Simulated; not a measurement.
# Charge states of V_O(1) in BiPO₄

An O vacancy (V_O(1)) in BiPO₄ (P2₁/m), in a supercell of 72 atoms. The total energies were computed with PBEsol. The number in brackets tells inequivalent sites apart, in the order of the run's input. Formation energies are given with chemical potentials of the pure elements. For O this is the O-rich limit, where the defect costs the most; other conditions shift all charge states alike. The solid line is the lowest formation energy, dotted lines continue each charge state, and the slope is the charge.

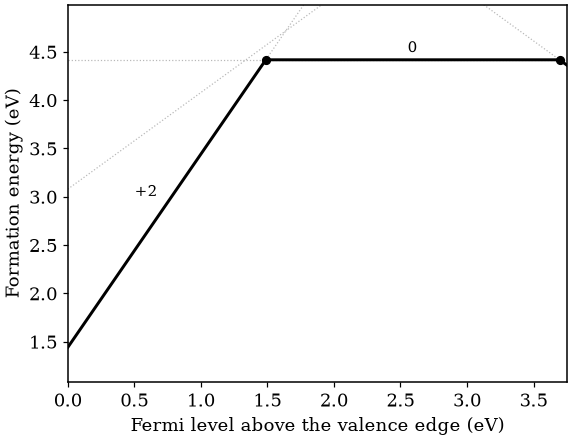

From the valence edge to the conduction edge the lowest charge state goes +2 → 0 → −1. The transition levels are ε(+2/0) = 1.49 eV and ε(0/−1) = 3.70 eV above the valence edge. +1 is never the lowest state: the defect goes from +2 straight to 0, which is called negative-U behaviour. ε(0/−1) lies so close to a band edge that a cell of 72 atoms can't tell it from a shallow level.

| charge state | formation energy at the valence edge (eV) | at the conduction edge (eV) |
| --- | --- | --- |
| +2 | 1.44 | 8.95 |
| +1 | 3.08 | 6.83 |
| 0 | 4.42 | 4.42 |
| −1 | 8.11 | 4.36 |

Charge states from +2 to −1 were run. The corrections for finite cell size reach 0.13 eV. The gap of 3.75 eV is that of PBEsol, which is as a rule too small; with a hybrid functional levels can move by an eV or more too. Whether BiPO₄ takes this structure at room conditions isn't tested here.

Wall times in the study that this comes from, which may hold more runs than are used here, all on 4 threads of Arm Neoverse V1, shared host:

| run | level | formula | atoms | charge | k-mesh | cutoff | runs | wall time |
| --- | --- | --- | --- | --- | --- | --- | --- | --- |
| relaxation of atoms | PBEsol, spin-polarised | Bi12P12O47 | 71 | -1 | 1×1×1 | 420 eV | 1 | 6.3 min |
| relaxation of atoms | PBEsol | Bi12P12O47 | 71 | 0 | 1×1×1 | 420 eV | 1 | 2.4 min |
| relaxation of atoms | PBEsol, spin-polarised | Bi12P12O47 | 71 | +1 | 1×1×1 | 420 eV | 1 | 3.9 min |
| relaxation of atoms | PBEsol | Bi12P12O47 | 71 | +2 | 1×1×1 | 420 eV | 1 | 4.7 min |
| relaxation of atoms | PBEsol | BiPO4 | 36 | 0 | 1×1×2 | 420 eV | 1 | 9.6 s |
| SCF and bands | PBEsol | BiPO4 | 12 | 0 | 6×4×6 | 420 eV | 2 | 55 s each |
| SCF and fields at the nuclei, from a saved state | PBEsol, spin-polarised | Bi12P12O47 | 71 | -1 | 2×2×2 | 420 eV | 1 | 4.2 min |
| SCF, from a saved state | PBEsol | Bi12P12O47 | 71 | 0 | 2×2×2 | 420 eV | 4 | 1.9 to 2 min each |
| SCF and fields at the nuclei, from a saved state | PBEsol, spin-polarised | Bi12P12O47 | 71 | +1 | 2×2×2 | 420 eV | 1 | 4.7 min |
| SCF, from a saved state | PBEsol | Bi12P12O47 | 71 | +2 | 2×2×2 | 420 eV | 1 | 1.8 min |
| SCF | PBEsol | BiPO4 | 36 | 0 | 2×2×4 | 420 eV | 1 | 27 s |
| place-levels (post-processing) | PBEsol | Bi12P12O47 | 71 | 0 | – | – | 1 | 0.54 s |

Each time is that of one step. Some steps read the files of earlier runs, which need not all be listed here.
